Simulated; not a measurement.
# InF3 (R-3c):V_F, thermodynamic levels from a 64-atom cell

Aim: at which Fermi levels does V_F in InF3 (R-3c) change its charge? The model is a cell of 64 host atoms with 1 F taken out.

Program: an electronic-structure code. Level of theory: place-levels on PBEsol runs: charge-transition levels and formation energies with image-charge correction and potential alignment at the atomic sites. Results are calculated unless marked as measured.

## (1) Set-up

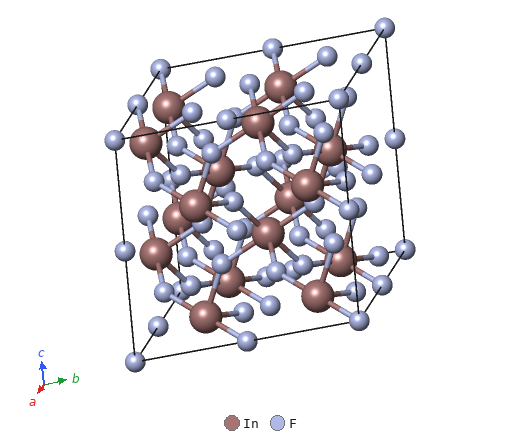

The starting structure, seen slightly off an axis (indium brown, fluorine light blue). Bonds to atoms that aren't drawn are left out. Some periodic images of atoms are drawn too.

The cell holds 63 atoms: 16 In and 47 F. Its edges and angles: a = 11.500 Å, b = 11.500 Å, c = 11.500 Å, α = 55.9°, β = 55.9°, γ = 55.9°. It derives from InF3 (space group R-3c). Nearest the centre at fractional (0.313, 0.437, 0.625): In10 at 2.08 Å, In56 at 2.08 Å, F18 at 2.93 Å, F12 at 2.93 Å, F11 at 2.93 Å, F35 at 2.93 Å, F15 at 2.95 Å, F29 at 2.95 Å.

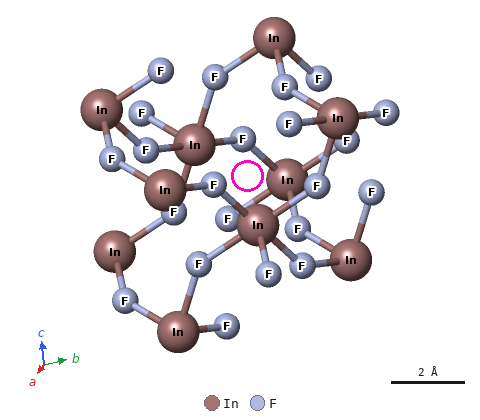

The atoms within 5 Å of the centre. A ring marks the centre wherever it is empty.

Structure file:

```xyz
63
Lattice="5.3935 3.1140 9.6680 -5.3935 3.1140 9.6680 0.0000 -6.2279 9.6680" Properties=species:S:1:pos:R:3 pbc="T T T"
In    0.0000    0.0000    0.0000
In    0.0000    0.0000    7.2510
F     1.6810   -0.2024    8.4595
F    -1.0158   -1.3546    8.4595
F     0.6652   -1.5570    6.0425
F     1.0158    1.3546    6.0425
F    -1.6810    0.2024    6.0425
F    -0.6652    1.5570    8.4595
In    0.0000   -3.1140    4.8340
In    0.0000   -3.1140   12.0850
F     1.6810   -3.3163   13.2935
F    -1.0158   -4.4686   13.2935
F     0.6652   -4.6709   10.8765
F     1.0158   -1.7594   10.8765
F    -1.6810   -2.9116   10.8765
In   -2.6968    1.5570    4.8340
In   -2.6968    1.5570   12.0850
F    -1.0158    1.3546   13.2935
F    -3.7125    0.2024   13.2935
F    -2.0315    0.0000   10.8765
F    -1.6810    2.9116   10.8765
F    -4.3778    1.7594   10.8765
F    -3.3620    3.1140   13.2935
In   -2.6968   -1.5570    9.6680
In   -2.6968   -1.5570   16.9190
F    -1.0158   -1.7594   18.1275
F    -3.7125   -2.9116   18.1275
F    -2.0315   -3.1140   15.7105
F    -1.6810   -0.2024   15.7105
F    -4.3778   -1.3546   15.7105
F    -3.3620    0.0000   18.1275
In    2.6968    1.5570    4.8340
In    2.6968    1.5570   12.0850
F     4.3778    1.3546   13.2935
F     1.6810    0.2024   13.2935
F     3.3620    0.0000   10.8765
F     3.7125    2.9116   10.8765
F     1.0158    1.7594   10.8765
F     2.0315    3.1140   13.2935
In    2.6968   -1.5570    9.6680
In    2.6968   -1.5570   16.9190
F     4.3778   -1.7594   18.1275
F     1.6810   -2.9116   18.1275
F     3.3620   -3.1140   15.7105
F     3.7125   -0.2024   15.7105
F     1.0158   -1.3546   15.7105
F     2.0315    0.0000   18.1275
In    0.0000    3.1140    9.6680
In    0.0000    3.1140   16.9190
F     1.6810    2.9116   18.1275
F    -1.0158    1.7594   18.1275
F     0.6652    1.5570   15.7105
F     1.0158    4.4686   15.7105
F    -1.6810    3.3163   15.7105
F    -0.6652    4.6709   18.1275
In    0.0000    0.0000   14.5020
In    0.0000    0.0000   21.7530
F     1.6810   -0.2024   22.9615
F    -1.0158   -1.3546   22.9615
F     0.6652   -1.5570   20.5445
F     1.0158    1.3546   20.5445
F    -1.6810    0.2024   20.5445
F    -0.6652    1.5570   22.9615
```

Screening for the image-charge correction: ε∞ = (2.34, 2.34, 2.39), ε0 = (6.02, 6.02, 6.89), computed on the host (DFPT, PBEsol).

The cell's shortest repeat is 10.8 Å.

## (2) The runs of each charge state

A transition level is the Fermi level at which two charge states cost the same, so each charge needs its own total energy, at its own relaxed structure.

Random displacements of about 0.05 Å break the site symmetry at the start, so that the relaxation can reach a distorted minimum if there is one. Forces are taken at one point at (¼, ¼, ¼). The cell holds 1 electron more than the neutral one, with a uniform background that keeps it neutral on the whole.

One state's input; the others differ in charge, spin, start and seed, and in occupations where the table says so.

Contents of qm1.relax/input.yaml:

```yaml
crystal:
  lattice:
    - [2.69676967, 1.5569807, 4.83400227]
    - [-2.69676967, 1.5569807, 4.83400227]
    - [0.0, -3.11396139, 4.83400227]
  atoms:
    - { symbol: In, position: [0.0, 0.0, 0.0] }
    - { symbol: In, position: [0.5, 0.5, 0.5] }
    - { symbol: F, position: [0.87334069, 0.25, 0.62665931] }
    - { symbol: F, position: [0.25, 0.62665931, 0.87334069] }
    - { symbol: F, position: [0.37334069, 0.12665931, 0.75] }
    - { symbol: F, position: [0.75, 0.37334069, 0.12665931] }
    - { symbol: F, position: [0.12665931, 0.75, 0.37334069] }
    - { symbol: F, position: [0.62665931, 0.87334069, 0.25] }
  supercell: [2, 2, 2]
  defects: [{ vacancy: 15 }]
total_charge: -1
basis:
  ecutwfc: 420
  xc_grid: 2
hamiltonian:
  xc: pbesol
kpoints:
  mp_grid: { grid: [1, 1, 1], shift: [0.25, 0.25, 0.25] }
scf:
  occupations: { method: fixed }
  max_iter: 60
output:
  forces: true
  charged_corrections: { epsilon: [2.34, 2.34, 2.39], static_epsilon: [6.02, 6.02, 6.89] }
relax:
  f_tol: 0.01
  max_steps: 80
  random_displacement: { amplitude: 0.05, seed: 7769 }
checkpoint:
  write: "../qm1.relax.run"
  compress: false
  write_wavefunctions: true
  write_every: 100000
```

Command:

```bash
> dft run input.yaml --threads 4 --pin off --max-ram 6594MiB --backend cpu --events-out ev --progress --plain --runs-dir out
```

Defect states can disperse in a cell of this size, so the energy is taken again at a 2×2×2 shifted mesh, on the relaxed structure.

The run of this state that the levels use, under PBEsol:

Contents of qm1.point/input.yaml:

```yaml
crystal:
  checkpoint: "../qm1.relax.run"
  host: checkpoint
total_charge: -1
basis:
  ecutwfc: 420
  xc_grid: 2
hamiltonian:
  xc: pbesol
kpoints:
  mp_grid: { grid: [2, 2, 2], shift: [0.5, 0.5, 0.5] }
scf:
  occupations: { method: fermi_dirac, width: 0.01 }
  max_iter: 60
output:
  forces: true
  eigenvalues: true
  charged_corrections:
    epsilon: [2.34, 2.34, 2.39]
    static_epsilon: [6.02, 6.02, 6.89]
    defect_position: [0.302145, 0.447855, 0.625]
  eigenstates: { localisation: true }
  populations: true
  band_densities: [{ bands: [v1, v1] }, { bands: [c1, c1] }]
  write_density: true
  write_potential: true
  volumetric_format: npy
  elf: true
checkpoint:
  read: "../qm1.relax.run"
  write: "../qm1.point.run"
  compress: false
  write_wavefunctions: false
  write_every: 100000
```

Relaxations under PBEsol at one point at (¼, ¼, ¼); times on 4 threads of Intel Xeon Platinum 8488C (Sapphire Rapids), shared host:

```
charge  moment (μB)  occupations    outcome  steps  largest displacement against the far atoms (Å)     time
    −1            0        fixed  converged     10                                            0.49  1.7 min
     0            1        fixed  converged      8                                            0.25  2.9 min
    +1            0        fixed  converged      6                                            0.32     76 s
```

Single points under PBEsol at a 2×2×2 shifted mesh; times on 4 threads of Intel Xeon Platinum 8488C (Sapphire Rapids), shared host:

```
charge  moment (μB)  occupations    outcome     time
    −1            0  fermi-dirac  converged     70 s
     0            1  fermi-dirac  converged  2.9 min
    +1            0  fermi-dirac  converged     59 s
```

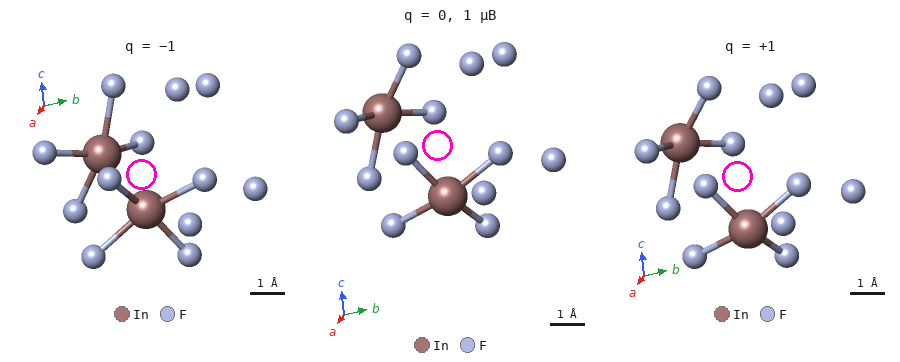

The structures near the centre after relaxation with PBEsol, by charge. A ring marks the centre wherever it is empty. Bonds to atoms that aren't drawn are left out.

Distances (Å) from the ideal centre to the nearest atoms after relaxation with PBEsol:

```
charge  moment (μB)       1.       2.      3.      4.      5.      6.
    −1            0  In 1.60  In 1.62  F 2.78  F 2.80  F 2.83  F 2.84
     0            1  In 2.32  In 2.32  F 2.84  F 2.84  F 2.85  F 2.85
    +1            0  In 2.39  In 2.40  F 2.81  F 2.81  F 2.83  F 2.83
```

## (3) Placing the levels, PBEsol

A charged cell interacts with its images and the background, and its potential has another zero than the host's. place-levels removes the first by a point-charge model, screened by the static dielectric constant since the ions have relaxed around the charge, and the second by comparing potentials at atoms far from the defect.

The host is a run of the defect-free crystal in the same cutoffs, grids and k-points, so that basis and sampling errors cancel in part in the differences. The host is run in a cell of 8 atoms on a matching mesh. Its band edges are searched through the zone by a band path, so the gap is smaller than, or equal to, that on the mesh. Chemical potentials are energies per atom of F (F2 molecule), run with the same functional and cutoff.

Contents of levels.point.yaml:

```yaml
host:
  run: host.point.run
states: [qm1.point.run, q0_M1.point.run, qp1.point.run]
geometry_from:
  qm1.point.run: qm1.relax.run
  q0_M1.point.run: q0_M1.relax.run
  qp1.point.run: qp1.relax.run
  host.point.run: host.relax.run
chemical_potentials:
  F:
    energy: -797.642924
    dataset: <sha256 of the dataset>
```

Command:

```bash
> dft place-levels levels.point.yaml -- --threads 4 --pin off --max-ram 6594MiB
```

Numbers of over 12 decimals in the logs are rounded to 6 here.

What it wrote:

```text
[... repeated set-up lines and file paths are left out, and long positions are rounded to six places ...]
(+1/0) 4.219 eV above the valence edge (+4.221 eV without the band-filling correction), in the conduction band; not on the lower envelope
(0/-1) 3.631 eV above the valence edge (+3.630 eV without the band-filling correction), 0.542 eV under the conduction edge; not on the lower envelope
(+1/-1) 3.925 eV above the valence edge, 0.248 eV under the conduction edge: charges between them are lowest nowhere
formation energy of charge +1: +0.664 eV with the Fermi level at the valence edge
formation energy of charge 0: +4.883 eV with the Fermi level at the valence edge
formation energy of charge -1: +8.514 eV with the Fermi level at the valence edge
  edges by pbesol, gap 4.173 eV; the host is sampled to repeats of 21.57 Å
  the defect's cells are sampled to repeats of 21.57 Å, like sampling
  charge +1: -126055.8233 eV with its correction of +0.214 eV, at epsilon [6.02, 6.02, 6.89], aligned at sites: -0.1188 eV, mean over 25 atomic sites at or beyond 5.39 Å from the host's site at [0.3133, 0.4367, 0.6250] by the defect at [0.3021, 0.4479, [...]
  charge 0: +0.000 eV for its dipole among its images, +0.000 omitted
  charge -1: -126046.1564 eV with its correction of +0.342 eV, at epsilon [6.02, 6.02, 6.89], aligned at sites: -0.0090 eV, mean over 25 atomic sites at or beyond 5.39 Å from the host's site at [0.3133, 0.4367, 0.6250] by the defect at [0.3021, 0.4479, [...]
  of states[2] (qp1.point.run): how wide its charge is, is not read beside other atoms or cores, and a band state would take no correction. [...]
  of states[1] (q0_M1.point.run): a band-filling correction moves a carrier to the host's band edge, which changes its energy by -0.002 eV; its displacements don't fall off away from the defect: farther atoms stand 0.057 Å off the host's places. [...]
  of states[0] (qm1.point.run): how wide its charge is, is not read beside other atoms or cores, and a band state would take no correction. [...]
```

The job ended after 0.18 s (4 threads of Intel Xeon Platinum 8488C (Sapphire Rapids), shared host).

Levels between the charges placed, in eV above the valence top:

```
        gap (eV)  (+1/0)  (0/−1)
PBEsol      4.17    4.22    3.63
```

Corrections by state:

```
charge  moment (μB)  image terms and alignment (eV)  band filling (eV)                               ε used  over the lowest of its charge, as the program ranks them, band filling apart (eV)
    +1          0.0                           0.214                  -  principal values (6.02, 6.02, 6.89)                                                                              0.000
     0          1.0                           0.000             -0.002                                    -                                                                              0.000
    −1          0.0                           0.342                  -  principal values (6.02, 6.02, 6.89)                                                                              0.000
```

From the program's caveats on the states, each cut to its opening words:

- charge +1, −1: how wide its charge is, is not read beside other atoms or cores, and a band state would take no correction
- charge +1: its alignment with the host at atomic sites is doubtful: the mean over the far sites moves by +0.0516 eV from their farther parts to their nearer, more than [...]
- charge +1: its displacements don't fall off away from the defect: farther atoms stand 0.072 Å off the host's places
- charge 0 (1 μB): a band-filling correction moves a carrier to the host's band edge, which changes its energy by -0.002 eV
- charge 0 (1 μB): its displacements don't fall off away from the defect: farther atoms stand 0.057 Å off the host's places
- charge 0 (1 μB): its moments are held at its close (magnetization.spin_locking), by a field of 0.187 eV a Bohr magneton, and its energy and levels are of the state that this [...]
- charge −1: its alignment with the host at atomic sites is doubtful: the mean over the far sites moves by -0.0857 eV from their farther parts to their nearer, more than [...]
- charge −1: its displacements don't fall off away from the defect: farther atoms stand 0.087 Å off the host's places

The host's formation energy from the elements is -2.497 eV per atom; it sets how far the chemical potentials can move.

Limit set by the element alone; other compounds of these elements are not counted. Chemical potentials from the elements' reference states: F 0.00 eV, In -9.99 eV. Formation energy by charge state (F-rich; gap 4.17 eV):

```
charge  at valence top (eV)  at conduction bottom (eV)  correction included (eV)
    +1                 0.66                       4.84                      0.21
     0                 4.88                       4.88                      0.00
    −1                 8.51                       4.34                      0.34
```

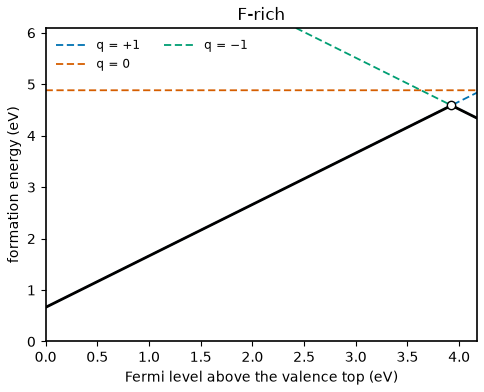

Formation energy against Fermi level; the thick line follows the lowest charge state and circles mark the transition levels.

Limit set by the element alone; other compounds of these elements are not counted. Chemical potentials from the elements' reference states: In 0.00 eV, F -3.33 eV. Formation energies (In-rich), with the Fermi level at the valence top and at the conduction bottom (gap 4.17 eV):

```
charge  at valence top (eV)  at conduction bottom (eV)  correction included (eV)
    +1                -2.67                       1.51                      0.21
     0                 1.55                       1.55                      0.00
    −1                 5.18                       1.01                      0.34
```

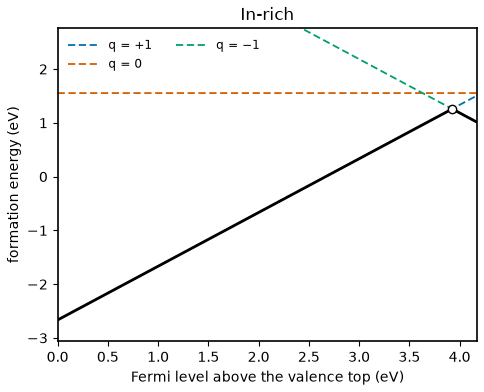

Formation energy against Fermi level; the thick line follows the lowest charge state and circles mark the transition levels.

The charge transition levels (eV, zero at the valence-band top of the host):

```
     conduction bottom  valence top
V_F               4.17         0.00
```

```
       level  energy (eV)
V_F  (+1/−1)         3.93
```

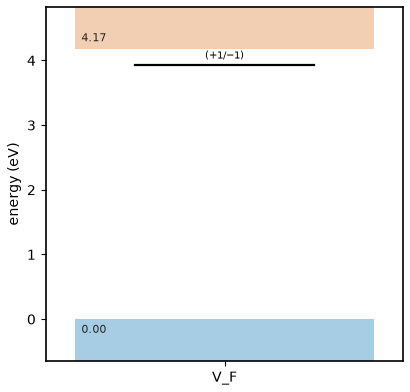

Charge transition levels. Shaded: valence and conduction bands.

## (4) The same at the relaxations' own k-points

The relaxations' own energies give the levels at their sampling, for comparison.

Contents of levels.relax_mesh.yaml:

```yaml
host:
  run: host.relax.run
states: [qm1.relax.run, q0_M1.relax.run, qp1.relax.run]
chemical_potentials:
  F:
    energy: -797.642924
    dataset: <sha256 of the dataset>
```

Command:

```bash
> dft place-levels levels.relax_mesh.yaml -- --threads 4 --pin off --max-ram 6594MiB
```

What it wrote:

```text
[...]
(0/-1) 3.851 eV above the valence edge, 0.321 eV under the conduction edge; not on the lower envelope
[...]
formation energy of charge +1: +0.664 eV with the Fermi level at the valence edge
formation energy of charge 0: +4.546 eV with the Fermi level at the valence edge
formation energy of charge -1: +8.397 eV with the Fermi level at the valence edge
  edges by pbesol, gap 4.172 eV; the host is sampled to repeats of 10.79 Å
[... the lines on each state left out ...]
```

Elapsed: 0.1 s, on 4 threads.

Levels between neighbouring charges, in eV above the valence top:

```
                        gap (eV)  (+1/0)  (0/−1)
one point at (¼, ¼, ¼)      4.17    3.88    3.85
  a 2×2×2 shifted mesh      4.17    4.22    3.63
```

Going from one point at (¼, ¼, ¼) to a 2×2×2 shifted mesh moves formation energies against the elements by up to 0.34 eV; band-filling terms, which differ between samplings, are in these energies.

## (5) Another choice

The levels are placed again with one choice changed, to see how much they rest on it.

levels.try0.yaml is levels.point.yaml with these lines changed:

```diff
+epsilon: 1.0001
+static_epsilon: 1.0001
```

Command:

```bash
> dft place-levels levels.try0.yaml -- --threads 4 --pin off --max-ram 6594MiB
```

What it wrote:

```text
(+1/0) 3.038 eV above the valence edge, 1.135 eV under the conduction edge
[...]
formation energy of charge +1: +1.846 eV with the Fermi level at the valence edge
formation energy of charge 0: +4.885 eV with the Fermi level at the valence edge
formation energy of charge -1: +9.489 eV with the Fermi level at the valence edge
  edges by pbesol, gap 4.173 eV; the host is sampled to repeats of 21.57 Å
[... the lines on each state left out ...]
```

Wall time 0.17 s (4 threads of Intel Xeon Platinum 8488C (Sapphire Rapids), shared host).

The change: no screening of the image charge.

Levels in eV above the valence top; the changed ones are not the defect's:

```
           gap (eV)  (+1/0)  (0/−1)
  changed      4.17    3.04    4.60
as set up      4.17    4.22    3.63
```

The largest shift is 1.18 eV, band-filling terms included.

## (6) Results

```
gap of the host                                                          : 4.17 eV (PBEsol)
level (plus 1/0)                                                         : 4.22 eV above the valence top, past the conduction bottom, not a change between lowest states (4.22 eV above the valence top without the band-filling term)
level (0/minus 1)                                                        : 3.63 eV above the valence top, not a change between lowest states (3.63 eV above the valence top without the band-filling term)
level (plus 1/minus 1)                                                   : 3.93 eV above the valence top
lowest of the charges placed, just above the valence top (0.02 eV)       : +1
lowest of the charges placed, just below the conduction bottom (0.02 eV) : −1
lowest formation energy at mid-gap of the charges run, F-rich            : 2.75 eV
lowest formation energy at mid-gap of the charges run, In-rich           : -0.58 eV
```

What this shows: Of the charges placed (−1, 0 and +1), the lowest changes at 3.93 eV (+1/−1) above the valence top, in a gap of 4.17 eV. (+1/−1) passes over charge 0, which lies 0.29 eV above the two there; a lower structure or spin state of it, if missed, would change that. Charges above +1 and below −1 were not placed, so these runs say nothing of levels that involve them. States placed: +1 at 0 μB; 0 at 1 μB; −1 at 0 μB. Other spin states or structures, where not listed, weren't placed. Going from one point at (¼, ¼, ¼) to a 2×2×2 shifted mesh moves formation energies against the elements by up to 0.34 eV; band-filling terms, which differ between samplings, are in these energies. The program doubts the alignment of potentials for at least one state, a sign that the cell is small. What this leaves open: PBEsol makes the gap too small and tends to spread out bound carriers; where a gas molecule sets a chemical potential or the host's formation energy, its binding is uncorrected; spin–orbit coupling, which can matter with heavy atoms, is left out; force components of up to 0.18 eV/Å remain in a run at the final settings.

[Logs are printed without paths, hosts, clocks, repeated set-up lines and the standing remarks that a program may print on its own settings, such as how far it seeks lower states.]

[Hosts, paths, dates, database ids (printed as entryN), source tags and the programs' standing remarks are cut or masked in the printed files.]

[Where a table of states has a column of steps, it counts the stored structures, which are thinned; the runs took as many ionic steps or more.]

[A defect's name tells the site on which it was built; relaxed atoms can leave that site.]

[For some hosts the program warned that the k-mesh of the response run may be too coarse for force constants and the static dielectric constant; such warnings are not shown here.]
